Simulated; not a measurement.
**NbSi2: optical spectrum from first principles**

Aim: the dielectric function of NbSi2, and the optical constants that follow from it. The cell comes from an older database entry, whose edges can differ from later determinations, mostly by under a per cent.

Program: an electronic-structure code. Level of theory: DFT, PBE, plane-wave PAW, default files, scalar-relativistic, independent-particle optical response without local fields. Results are calculated unless marked as measured.

## (1) The starting structure

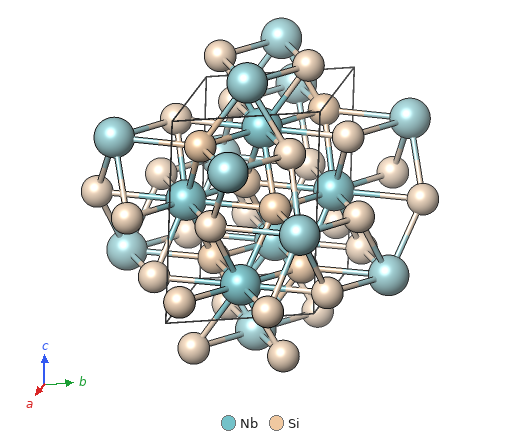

The starting structure, seen slightly off an axis (niobium teal, silicon light orange). Some periodic images of atoms are drawn too.

## (2) Ground state and bands

The self-consistent density comes first; it also tells whether there is a gap, which decides the occupations and the need for a Drude term.

This step: DFT, PBE, plane-wave PAW, default files, scalar-relativistic, ground state.

input.yaml reads:

```yaml
crystal:
  lattice:
    - [4.819, 0.0, 0.0]
    - [-2.4095, 4.1733764208, 0.0]
    - [0.0, 0.0, 6.592]
  atoms:
    - { symbol: Nb, position: [0.0, 0.5, 0.1666666667] }
    - { symbol: Nb, position: [0.5, 0.5, 0.8333333333] }
    - { symbol: Nb, position: [0.5, 0.0, 0.5] }
    - { symbol: Si, position: [0.3198, 0.1599, 0.1666666667] }
    - { symbol: Si, position: [0.1599, 0.8401, 0.8333333333] }
    - { symbol: Si, position: [0.8401, 0.6802, 0.5] }
    - { symbol: Si, position: [0.6802, 0.8401, 0.1666666667] }
    - { symbol: Si, position: [0.8401, 0.1599, 0.8333333333] }
    - { symbol: Si, position: [0.1599, 0.3198, 0.5] }
kpoints:
  mp_grid: { grid: [6, 6, 4] }
  band_path:
    path:
      - [[0.0, 0.0, 0.0], [0.5, 0.0, 0.0], [0.33333333, 0.33333333, 0.0], [0.0, 0.0, 0.0], [0.0, 0.0, 0.5], [0.5, 0.0, 0.5], [0.33333333, 0.33333333, 0.5], [0.0, 0.0, 0.5]]
      - [[0.5, 0.0, 0.5], [0.5, 0.0, 0.0]]
      - [[0.33333333, 0.33333333, 0.0], [0.33333333, 0.33333333, 0.5]]
    npoints: 6
scf:
  occupations: { method: fermi_dirac, width: 0.05 }
  n_extra_bands: 13
hamiltonian:
  xc: pbe
  pseudopotentials: { kind: paw }
output:
  forces: true
  stress: true
  populations: true
  write_bands: true
```

Launch:

```
> dft run input.yaml --threads 4 --pin off --max-ram 8192MiB --backend cpu --events-out ev --progress --plain --runs-dir out
```

Numbers of over 12 decimals in the logs are rounded to 6 here.

The log of the run:

```text
scf.n_extra_bands = 13 over 32 filled bands (N_el = 63.0): the run solves 45 bands
Engine: dft, aarch64-unknown-linux-gnu
Pseudopotentials: kind: paw
Pseudopotential: Nb, paw, valence charge 13, recommended cutoff 420 eV (normal), Nb.paw
Pseudopotential: Si, paw, valence charge 4, recommended cutoff 420 eV (normal), Si.paw
Functional definition: PBE
  parameter kappa = 0.804
  parameter beta = 0.066725
  exchange = pbe_x(kappa = kappa, mu = beta*pi^2/3)
  correlation = pbe_c(beta = beta)
Crystal: 9 atoms, lattice volume = 132.575 Å³
Basis set: ecut = 420 eV, 2555 PW (Γ), exchange–correlation on 72×72×90 points (8 copies of the dense FFT grid, shifted against one another)
Bands: 45, of which v1, the nominal top of the filled ones, is band 32 counted from 1 (31 counted from 0)
Symmetry: 12 space group operations
Space group: P6222 (ITA 180), of the structure as read, at distance tolerance 5.1e-5 Å
k-points: 21 of 144 (time reversal used)
Non-local potential: Nb, projectors of the file, l = 0: 3, l = 1: 2, l = 2: 2, l = 3: 1
Non-local potential: Si, projectors of the file, l = 0: 2, l = 1: 2, l = 2: 2
PAW form: soft (Blöchl's): semilocal exchange-correlation on the pseudo side does not see the compensation charge
PAW one-centre angular grid: Nb, 590 points (default); XC on 64 Gauss nodes
PAW one-centre angular grid: Si, 110 points (default); XC on 64 Gauss nodes
Initial density: superposition of atomic densities (neutral atoms: chi_scale 0, normalization atom), corrected by the library's trained network
Initial wavefunctions: pseudopotential atomic-orbital guess
Functional: x = pbe(κ = 0.804, μ = 0.219515), c = pbe(β = 0.066725)
SCF iter   1: F=—  HF=-17476.739071 eV  |F-HF|=—  |Δ(HF+E_count)|=         —  Δρ=3.88e-3  dr2=1.04e-2  ethr=1.77e-3  ⟨swp⟩=6.7  Hψ=4390  notcnv=0  defer=15
preconditioner: auto → Kerker (q_TF=auto, 2.410 Å⁻¹)  [metal: Δε(μ)=0.065 eV  Ē_g=7.519 eV  σ=0.050 eV  W_gap=0.31  n_scr=22 (ndim 8)  ℏωp=20.1 eV  f_vac=0.000  D(μ)=3.89/eV (n_scr^D=22)]
SCF iter   2: F=—  HF=-17476.740605 eV  |F-HF|=—  |Δ(HF+E_count)|=   1.53e-3  Δρ=2.24e-3  dr2=3.30e-3  ethr=1.65e-5  ⟨swp⟩=1.4  Hψ=1124  notcnv=0  defer=40
SCF iter   3: F=—  HF=-17476.741552 eV  |F-HF|=—  |Δ(HF+E_count)|=   9.47e-4  Δρ=3.12e-4  dr2=1.56e-4  ethr=5.23e-6  ⟨swp⟩=2.1  Hψ=1244  notcnv=0  defer=40
SCF iter   4: F=—  HF=-17476.741538 eV  |F-HF|=—  |Δ(HF+E_count)|=   1.42e-5  Δρ=1.01e-4  dr2=1.65e-5  ethr=2.47e-7  ⟨swp⟩=2.6  Hψ=1224  notcnv=0  defer=40
SCF iter   5: F=—  HF=-17476.741497 eV  |F-HF|=—  |Δ(HF+E_count)|=   4.13e-5  Δρ=1.37e-5  dr2=2.57e-7  ethr=2.62e-8  ⟨swp⟩=2.2  Hψ=1204  notcnv=0  defer=40
SCF iter   6: F=-17476.741497 eV  HF=-17476.741497 eV  |F-HF|=8.04e-10  |Δ(HF+E_count)|=   2.13e-8  Δρ=2.30e-6  dr2=5.76e-9  ethr=1.59e-10  ⟨swp⟩=10.0  Hψ=4072  notcnv=0
SCF 1 converged in 6 iterations: F = -17476.741497 eV  dr2 = 5.76e-9
  greatest PAW one-centre occupation: 0.998 electrons in one spin orbital (limit 2), on the Nb atom at site 1 (counted from 0), in its partial waves of l = 0
NSCF: frozen V_eff on 57 k-points
SCF converged after 6 iterations
Free energy (F): -17476.741497 eV
Harris-Foulkes:  -17476.741497 eV  (|F-HF|=8.04e-10)
Internal energy: -17476.709598 eV  (E = F + TS)
E sigma→0 (E₀):  -17476.725547 eV
Entropy (-TS):   -0.031899 eV (-3.544 meV/atom)
Fermi energy:    14.338101 eV
--- Per-component energies (eV) ---
  E_band       = -154.369060
  E_kinetic    = 1441.706718
  E_local      = -2815.798668  (includes V_loc(G=0)·N_el)
  E_nonlocal   = 508.547057
  E_hartree    = 990.004287
  E_xc         = -867.833451
  E_vxc        = -933.225371  (∫ρ·V_xc dr)
  E_paw        = -12295.391987  (= ΣΔE_a)
  E_vpaw       = -335.609414  (= ΣTr[D̂ρ^β])
  E_aug_tail   = 0.000062  (compensation charges beyond the density's cutoff)
  E_ewald      = -4437.943616
  E_smearing   = -0.031899  (= −TS)
  E_closure    = -0.000000  (closes the sum)
  Σ components = -17476.741497   (vs F -17476.741497, Δ=0.00e0)
--- Forces (eV/Å), atoms counted from 1 ---
  atom   1  Nb     0.00000000    -0.00000000     0.00000000
  atom   2  Nb     0.00000000    -0.00000000     0.00000000
  atom   3  Nb     0.00000000     0.00000000     0.00000000
  atom   4  Si    -0.04061345    -0.02344819     0.00000000
  atom   5  Si    -0.04061345     0.02344819     0.00000000
  atom   6  Si     0.00000000     0.04689637    -0.00000000
  atom   7  Si     0.04061345     0.02344819     0.00000000
  atom   8  Si     0.04061345    -0.02344819    -0.00000000
  atom   9  Si     0.00000000    -0.04689637     0.00000000
  max |Σ_I F_I| component: 4.39e-17 eV/Å
--- Stress (GPa, compression-positive) ---
       -0.544309       0.000000      -0.000000
       -0.000000      -0.544309       0.000000
        0.000000       0.000000       1.761497
  P = ⅓ Tr σ = 0.2243 GPa (2.243 kbar)
--- Band table (eV; the first three rows and the last of 21) ---
  k-point 0: bands = [... 28 lower, 12.2021, 12.3985, 12.3985, 13.2736, 15.1205, 17.4877, 17.5577, 17.6083, ... 9 higher]
  k-point 1: bands = [... 28 lower, 12.5990, 12.6147, 13.1703, 13.5183, 15.5758, 17.1235, 17.4905, 17.6373, ... 9 higher]
  k-point 2: bands = [... 28 lower, 12.8143, 12.9306, 12.9306, 15.3125, 15.3125, 17.0696, 17.0696, 17.5238, ... 9 higher]
  k-point 20: bands = [... 28 lower, 13.6027, 13.6027, 14.1909, 14.1909, 15.1533, 16.3186, 16.4818, 16.4818, ... 9 higher]
--- Löwdin populations: 9 sites ---
  site symbol       q [e]
     0     Nb     13.0239
     1     Nb     13.0239
     2     Nb     13.0239
     3     Si      3.8978
     4     Si      3.8978
     5     Si      3.8978
     6     Si      3.8978
     7     Si      3.8978
     8     Si      3.8978
  spilling = 0.008593 (of n_electrons = 63.000000)
```

The job ended after 11 s (4 threads of Arm Neoverse V1, shared host; peak memory 0.6 GiB).

Read-outs, printed or worked out from the files:

- free energy: -17476.7415 eV
- Fermi energy: 14.34 eV
- electrons: 63
- symmetry operations: 12
- pressure: 0.2243 GPa
- volume: 132.6 Å³
- gap on the path: 0 eV

There are states at the Fermi level within the smearing, so the occupations stay smeared and the carriers get a Drude term. The cell is left with a pressure of 0.2 GPa and forces up to 0.05 eV/Å, as it stands unrelaxed at this level.

Electronic bands along the path, in eV, zero at the Fermi level; # counts the bands kept:

```csv
point,#17,#18,#19,#20,#21,#22,#23,#24
Γ,-2.14,-1.94,-1.94,-1.06,0.78,3.15,3.22,3.27
M,-1.02,-0.69,-0.10,0.03,0.76,1.20,1.53,2.02
K,-1.54,-1.54,0.36,0.36,0.43,2.05,2.05,2.11
Γ,-2.14,-1.94,-1.94,-1.06,0.78,3.15,3.22,3.27
A,-1.52,-1.41,-1.41,0.97,0.97,2.73,2.73,3.19
L,-1.80,-1.62,-0.62,-0.27,1.40,1.77,2.27,2.35
H,-0.73,-0.73,-0.15,-0.15,0.81,1.98,2.14,2.14
A,-1.52,-1.41,-1.41,0.97,0.97,2.73,2.73,3.19
jump to L,-1.80,-1.62,-0.62,-0.27,1.40,1.77,2.27,2.35
M,-1.02,-0.69,-0.10,0.03,0.76,1.20,1.53,2.02
jump to K,-1.54,-1.54,0.36,0.36,0.43,2.05,2.05,2.11
H,-0.73,-0.73,-0.15,-0.15,0.81,1.98,2.14,2.14
```

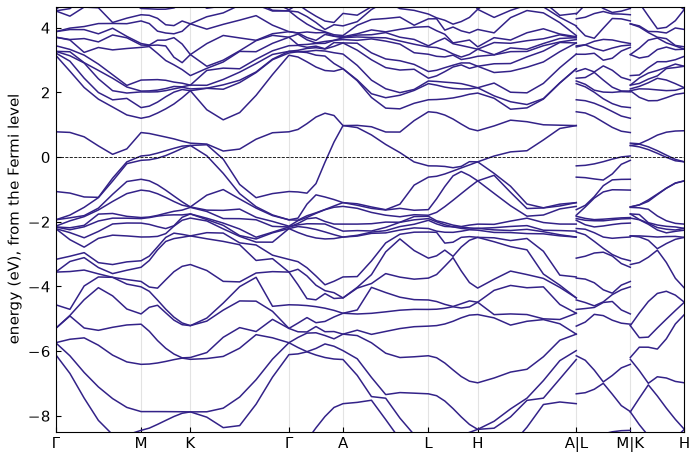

Electronic bands along the path.

## (3) Spectrum

With the density converged, the vertical transitions are summed over the zone.

This step: DFT, PBE, plane-wave PAW, default files, scalar-relativistic, independent-particle optical response without local fields.

input.yaml, the sections that differ from step 2:

```yaml
kpoints:
  mp_grid: { grid: [6, 6, 4] }
scf:
  occupations: { method: fermi_dirac, width: 0.05 }
output:
  optics:
    e_range: [0, 14]
    de: 0.05
    sigma: 0.15
    drude_damping: 0.1
    nscf_kmesh: { grid: [6, 6, 3] }
    bands: { spectra_wanted_up_to: 14 }
# crystal, hamiltonian: as in step 2
```

The log of the run:

```text
[...]
Crystal: 9 atoms, lattice volume = 132.575 Å³
Basis set: ecut = 420 eV, 2555 PW (Γ)
Bands: 41, of which v1, the nominal top of the filled ones, is band 32 counted from 1 (31 counted from 0)
[... 1 set-up line as in the run before ...]
[...]
k-points: 21 of 144 (time reversal used)
[...]
SCF iter   1: F=—  HF=-17476.739101 eV  |F-HF|=—  |Δ(HF+E_count)|=         —  Δρ=3.87e-3  dr2=1.00e-2  ethr=1.77e-3  ⟨swp⟩=6.7  Hψ=3960  notcnv=0  defer=5
[...]
SCF iter   8: F=-17476.741435 eV  HF=-17476.741435 eV  |F-HF|=0.00e0  |Δ(HF+E_count)|=    0.00e0  Δρ=4.06e-8  dr2=2.62e-12  ethr=1.00e-12  ⟨swp⟩=8.4  Hψ=2719  notcnv=0
SCF 1 converged in 8 iterations: F = -17476.741435 eV  dr2 = 2.62e-12
[...]
NSCF: frozen V_eff on 14 k-points
output.optics: what the bands over the 80 summed would add to eps1, eps2 and the energy-loss function is held between a lower and an upper bound (9 Lanczos steps). eps1, eps2 and their loss function (loss_summed_bands) are given on every row as the summed bands alone make them. Along an axis, on a row where the two bounds hold the loss function to about 1 % of the greater of itself and 0.5 % of |1/eps|, its cell (loss_completed) is given, with the completed eps1 and eps2 that it is formed of (a cell that is left empty reads nan in the table and null in the record). The two bounds hold it so along every axis on all 280 rows up to 14.000 eV. [rest of the remark cut]
SCF converged after 8 iterations
Free energy (F): -17476.741435 eV
[...]
Internal energy: -17476.709536 eV  (E = F + TS)
E sigma→0 (E₀):  -17476.725486 eV
Entropy (-TS):   -0.031899 eV (-3.544 meV/atom)
Fermi energy:    14.338085 eV
[...]
--- Band table (eV; the first three rows and the last of 21) ---
  k-point 0: bands = [... 28 lower, 12.2021, 12.3985, 12.3985, 13.2736, 15.1205, 17.4877, 17.5577, 17.6082, ... 5 higher]
  k-point 1: bands = [... 28 lower, 12.5990, 12.6147, 13.1703, 13.5182, 15.5757, 17.1235, 17.4904, 17.6373, ... 5 higher]
  k-point 2: bands = [... 28 lower, 12.8143, 12.9306, 12.9306, 15.3125, 15.3125, 17.0696, 17.0696, 17.5237, ... 5 higher]
  k-point 20: bands = [... 28 lower, 13.6027, 13.6027, 14.1908, 14.1908, 15.1533, 16.3186, 16.4818, 16.4818, ... 5 higher]
```

It took 3.7 min on 4 threads; peak memory 1.3 GiB; 15 min of CPU time.

This step gave:

| Quantity | Value |
| --- | --- |
| main peak of the optical conductivity above 1 eV, first axis | 5.136 eV |
| Drude plasma energy, first axis | 2.961 eV |
| bands summed | 80 |
| spectra valid up to | 17.55 eV |
| program's estimate of the k-sum error in Im epsilon | 0.1 % |
| electrons in the f-sum | 50.86 |

The Im ε has structure finer than the step of the table below, so its rows give means over 1 eV, whole bins alone (the curve runs from 0.3 to 14 eV). Peaks (eV: height): E ∥ x or y 2.2: 33.5, 3.3: 25.6, 5.1: 25.8; E ∥ z 1.5: 27.4, 2.6: 25.4, 3.9: 32.3.

The Im ε by photon energy; means over each step:

```csv
photon energy (eV),E ∥ x or y,E ∥ z
1,19.4,17.4
2,25.2,22.2
3,24.3,22.3
4,19.6,27.7
5,22.1,22.3
6,16.0,15.9
7,9.17,7.50
8,4.86,4.32
9,2.81,2.89
10,1.65,1.70
11,1.07,1.17
12,0.746,0.706
13,0.540,0.458
```

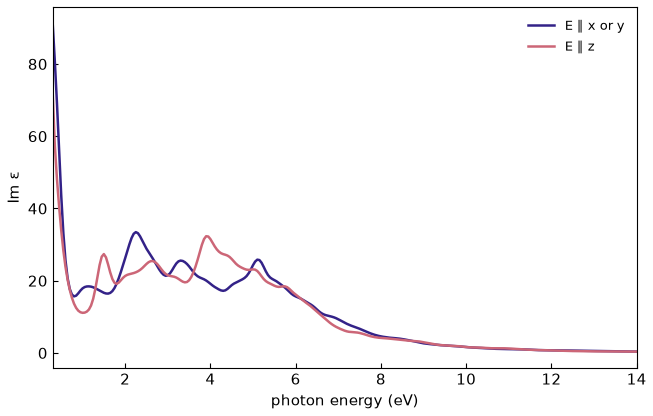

Im ε, plotted against photon energy.

Table of Re ε by photon energy:

```csv
photon energy (eV),E ∥ x or y,E ∥ z
1,18.3,15.0
2,26.5,18.6
3,9.14,10.1
4,1.68,4.60
5,2.73,-4.51
6,-8.55,-10.3
7,-9.29,-10.1
8,-7.50,-6.87
9,-5.86,-5.67
10,-4.32,-4.28
11,-3.11,-3.25
12,-2.36,-2.49
13,-1.81,-1.79
14,-1.35,-1.31
```

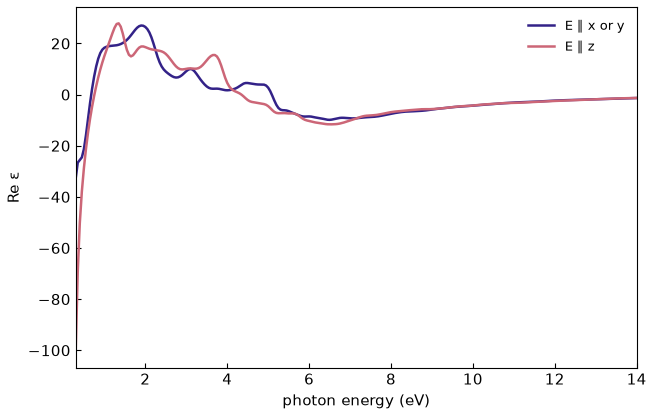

Re ε, plotted against photon energy.

Values under 1 per cm are given as 1. The absorption coefficient by photon energy:

```csv
photon energy (eV),E ∥ x or y (1/cm),E ∥ z (1/cm)
1.00,1.9e5,1.4e5
2.00,4.7e5,4.5e5
3.00,8.1e5,8.0e5
4.00,1.2e6,1.5e6
5.00,1.7e6,1.9e6
6.00,2.2e6,2.3e6
7.00,2.4e6,2.4e6
8.00,2.3e6,2.2e6
9.00,2.3e6,2.2e6
10.00,2.1e6,2.1e6
11.00,2.0e6,2.0e6
12.00,1.9e6,1.9e6
13.00,1.8e6,1.8e6
14.00,1.7e6,1.6e6
```

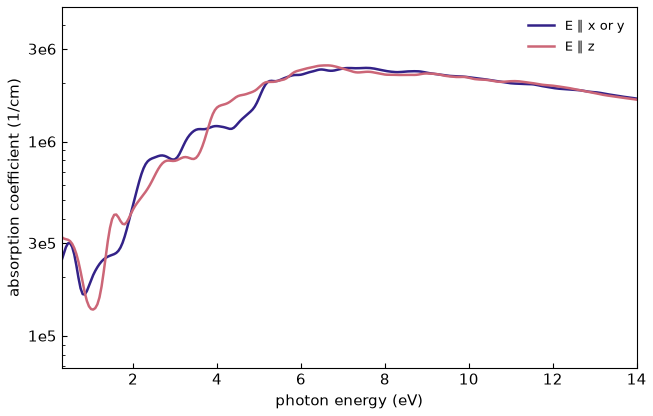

Absorption coefficient, plotted against photon energy.

The refractive index n and extinction k by photon energy:

```csv
photon energy (eV),"n, E ∥ x or y","k, E ∥ x or y","n, E ∥ z","k, E ∥ z"
1,4.69,1.91,4.11,1.35
2,5.64,2.32,4.84,2.20
3,4.03,2.66,4.11,2.62
4,3.23,2.96,4.27,3.69
5,3.69,3.30,3.09,3.75
6,2.16,3.63,2.10,3.84
7,1.39,3.35,1.03,3.35
8,0.804,2.85,0.762,2.73
9,0.539,2.48,0.601,2.46
10,0.384,2.11,0.387,2.10
11,0.299,1.79,0.338,1.83
12,0.233,1.55,0.224,1.59
13,0.200,1.36,0.166,1.35
14,0.162,1.17,0.162,1.16
```

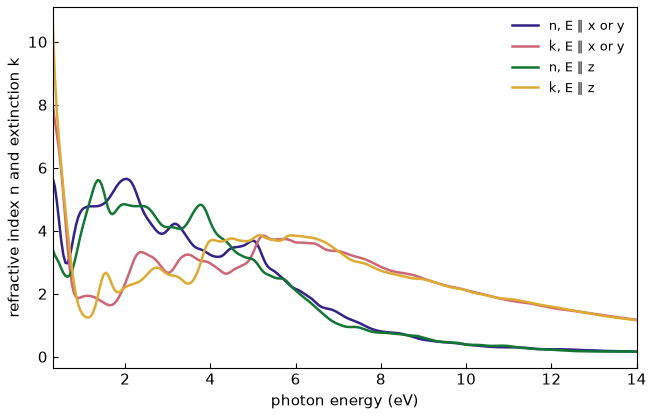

Refractive index n and extinction k against photon energy.

The loss function −Im 1/ε at q → 0 has structure finer than the step of the table below, so its rows give means over 1 eV, whole bins alone (the curve runs from 0.3 to 14 eV). Peaks (eV: height): E ∥ x or y 0.7: 0.0555; E ∥ z 0.8: 0.0693.

Table of loss function −Im 1/ε at q → 0 by energy loss; means over each step:

```csv
energy loss (eV),E ∥ x or y,E ∥ z
1,0.0316,0.0330
2,0.0220,0.0279
3,0.0375,0.0359
4,0.0505,0.0326
5,0.0439,0.0423
6,0.0480,0.0445
7,0.0538,0.0478
8,0.0601,0.0641
9,0.0665,0.0728
10,0.0773,0.0816
11,0.0970,0.0984
12,0.120,0.105
13,0.151,0.135
```

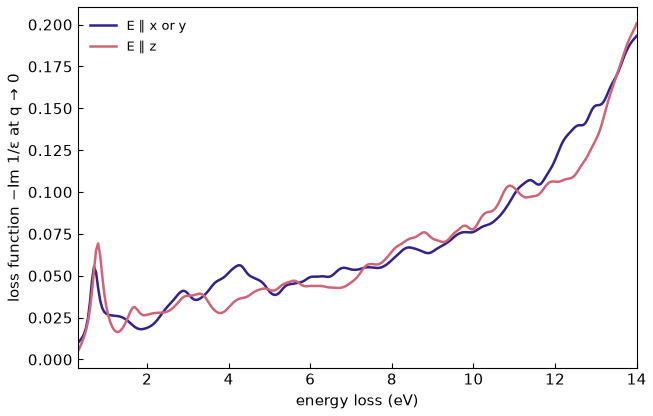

Loss function −Im 1/ε at q → 0 against energy loss.

Optical constants at common wavelengths, from n + ik = √ε:

```csv
wavelength (nm),n xy,k xy,R (%) xy,1/α xy,n z,k z,R (%) z,1/α z
1550,3.88,2.020,44.3,61 nm,2.94,2.323,43.8,53 nm
1064,4.77,1.929,48.5,44 nm,4.91,1.259,46.2,67 nm
532,4.94,3.306,57.2,13 nm,4.78,2.388,51.1,18 nm
450,3.97,3.019,53.0,12 nm,4.35,2.825,52.5,13 nm
405,4.13,2.689,50.8,12 nm,4.11,2.591,49.9,12 nm
308,3.22,2.940,51.3,8.3 nm,4.19,3.700,58.8,6.6 nm
248,3.69,3.296,55.1,6.0 nm,3.09,3.747,59.8,5.3 nm
```

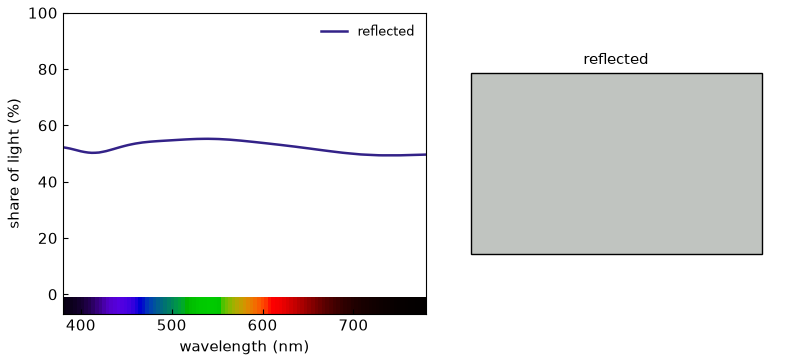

Light reflected across the visible range, with the colour that it makes of daylight (sRGB).

In reflection the computed colour is light grey: x = 0.312, y = 0.334, luminous reflectivity 55 %.

## (4) Results

```
gap on the path                                              : 0 eV
main peak of the optical conductivity above 1 eV, first axis : 5.14 eV
Drude plasma energy, first axis                              : 2.96 eV
```

In words: At this level (PBE, independent particles) NbSi2 is a metal with a Drude plasma energy of 3.0 eV along x, 3.0 eV along y and 3.9 eV along z; it reflects 57 % at 550 nm for E ∥ x. Along x the bare Drude plasma energy is 3.0 eV; Re ε first rises through zero at 0.68 eV, far lower, because interband transitions screen the carriers. Im ε is 19 there, so the loss peak at that energy is weak. In reflection the computed colour is light grey: x = 0.312, y = 0.334, luminous reflectivity 55 %. In the base run ε includes the program's bounded estimate of what the bands above those summed add. The carriers' damping of 0.1 eV is typed, not computed; at 0.8 eV the carriers give 11 % of Im ε along the first axis; the rest comes from the sum over bands, which at low energy also holds close bands and the noise of the mesh. The Fermi-Dirac width of 0.05 eV acts as an electron temperature of 580 K in the carriers' term.

[Logs are printed without paths, hosts, clocks, repeated set-up lines and the standing remarks that a program may print on its own settings, such as how far it seeks lower states.]

[Hosts, paths, dates, database ids (printed as entryN), source tags and the programs' standing remarks are cut or masked in the printed files.]
